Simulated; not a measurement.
**GeH₄ (singlet): inputs that go wrong at a displaced geometry (v2)**

3 inputs are run for GeH₄ (singlet) as typed; the log has to tell whether the result can be used and what must change.

Method: the settings change from run to run; program: unnamed code, Gaussian basis.

11 further runs of the same task are left out: 4 that didn't finish, 7 set aside as unsound or not needed.

## 1. The geometry

The geometry is a PBE0/def2-TZVP stationary point (not a proven minimum) with its atoms shifted at random (size 0.100 Å). No spin-orbit coupling is included. The filled d shell of Ge may be among the frozen orbitals whatever the setting's name suggests; the logs give the count.

5 atoms, charge 0, spin multiplicity 1.

Atoms are counted from 1 here; the program's logs count them from 0.

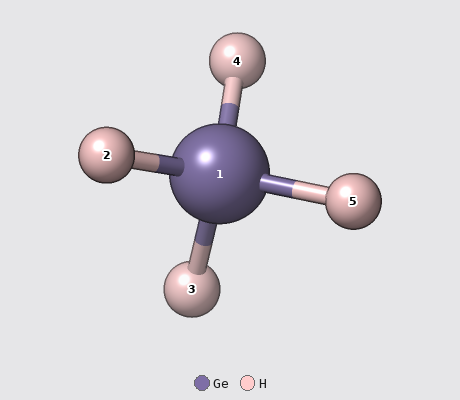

The geometry (germanium purple, hydrogen pink); atoms are numbered from 1 in the order of the file.

## 2. Try 1

in.yaml

```yaml
crystal:
  periodic: [false, false, false]
  atoms:
    - {symbol: Ge, position_ang: [0.004818, 0.002543, 0.000587]}
    - {symbol: H, position_ang: [0.724268, 0.898116, 0.898227]}
    - {symbol: H, position_ang: [-0.971322, -0.905528, 0.889661]}
    - {symbol: H, position_ang: [-0.884152, 0.807737, -0.867010]}
    - {symbol: H, position_ang: [0.784001, -0.983601, -0.963153]}
basis:
  gaussian: {orbitals: def2-mTZVP, point_charges: [{charge: -1.00, position_ang: [3.372, -0.441, -0.196]}]}
magnetization: {spin_polarized: false, initial_magnetization: 1}
hamiltonian: {xc: hf}
output: {forces: true, orbitals: {seedname: orbitals}}
```

Command:

```sh
$ dft run in.yaml --threads 1 --pin off --events-out ev --progress --plain --max-ram 2393MiB
```

The log of the run:

```text
Error: a molecule whose nuclei and cores have a total charge of 36 cannot have a net charge of 0 together with 1 unpaired electrons
```

Run time: 0.03 s. Hardware: 1 thread of Intel Xeon 6975P-C, shared host.

Diagnosis: The run was refused. The number of unpaired electrons doesn't fit the electron count. Cure: make charge and initial_magnetization agree.

## 3. Try 2

in.yaml

```yaml
crystal:
  periodic: [false, false, false]
  atoms:
    - {symbol: Ge, position_ang: [0.004818, 0.002543, 0.000587]}
    - {symbol: H, position_ang: [0.724268, 0.898116, 0.898227]}
    - {symbol: H, position_ang: [-0.971322, -0.905528, 0.889661]}
    - {symbol: H, position_ang: [-0.884152, 0.807737, -0.867010]}
    - {symbol: H, position_ang: [0.784001, -0.983601, -0.963153]}
basis:
  gaussian: {orbitals: def2-mTZVP}
correlation: {active_space: {window: {electrons: 0, orbitals: 1}}}
```

Same command.

The log of the run:

```text
Functional definition: HF
  name "HF"
  cite "Fock, Z. Phys. 61, 126 (1930) doi:10.1007/BF01340294"
  parent pbe
  exchange = exact_x
  correlation = 0
486 factors; integrals over basis functions are off by at most 5.9e-4 eV
mean field evaluation 1: about -56535.4957 eV, gradient 1.0e1 eV
mean field evaluation 2: about -56535.4955 eV, gradient 1.0e1 eV
mean field evaluation 4: about -56536.0033 eV, gradient 2.0e0 eV
mean field evaluation 8: about -56536.0099 eV, gradient 1.3e-3 eV
mean field -56536.00994057 eV, -2077.6600438319 hartree, gradient 1.6e-6 eV, S^2 0.000000; 0 other end points of the search recorded, 0 dependent functions left out
reference -56536.00994057 eV, -2077.6600438319 hartree; 18, 18 occupied and 30, 30 virtual orbitals, 486 factors
state -56536.00994057 eV, -2077.6600438319 hartree
WARN: a failure stopped the search among other active orbitals (see `irrep_search_failure`), so a lower minimum may lie there
Total energy: -56536.00994057 eV, -2077.6600438319 hartree
```

It took 0.48 s on 1 thread of Intel Xeon 6975P-C, shared host.

The program accepted this input and the run converged. From the report: 1 determinant; active occupations 0.00. With so small a space the active step adds no correlation: the energy is the mean field's. The report marks this result as in doubt.

## 4. Try 3

in.yaml

```yaml
crystal:
  periodic: [false, false, false]
  atoms:
    - {symbol: Ge, position_ang: [0.004818, 0.002543, 0.000587]}
    - {symbol: H, position_ang: [0.724268, 0.898116, 0.898227]}
    - {symbol: H, position_ang: [-0.971322, -0.905528, 0.889661]}
    - {symbol: H, position_ang: [-0.884152, 0.807737, -0.867010]}
    - {symbol: H, position_ang: [0.784001, -0.983601, -0.963153]}
basis:
  gaussian: {orbitals: "6-31G*"}
magnetization: {spin_polarized: false}
hamiltonian: {pseudopotentials: {relativity: none}}
correlation: {method: mrci, electrons: valence}
output: {forces: true}
```

Same command.

The log of the run:

```text
Error: YAML parse error: error: line 13 column 23: unknown variant `mrci`, expected one of mp2, rpa, ccsd, ccsd_t, bccd, bccd_t, ccsdt, ccsdt_q, ccsdt_q_b, ccsdtq, fci, sc_nevpt2, fic_nevpt4_sd, fic_mrcisd_q, fic_mrcisd_q_relaxed
  --> <input>:13:23
   |
11 | magnetization: {spin_polarized: false}
12 | hamiltonian: {pseudopotentials: {relativity: none}}
13 | correlation: {method: mrci, electrons: valence}
   |                       ^ unknown variant `mrci`, expected one of mp2, rpa, ccsd, ccsd_t, bccd, bccd_t, ccsdt, ccsdt_q, ccsdt_q_b, ccsdtq, fci, sc_nevpt2, fic_nevpt4_sd, fic_mrcisd_q, fic_mrcisd_q_relaxed
14 | output: {forces: true}
   |
```

It took 0.03 s on 1 thread of Intel Xeon 6975P-C, shared host.

**Diagnosis.** The run was refused. The method's name isn't one that the program knows. Cure: name one from the list in the message.

## 5. Summary

```
try                   level      ended                                                            cause    time
  1           HF/def2-mTZVP    refused  the number of unpaired electrons doesn't fit the electron count  0.03 s
  2  CASSCF(0,1)/def2-mTZVP  converged                                                                   0.48 s
  3           'mrci'/6-31G*    refused               the method's name isn't one that the program knows  0.03 s
```

2 refused, 1 converged.
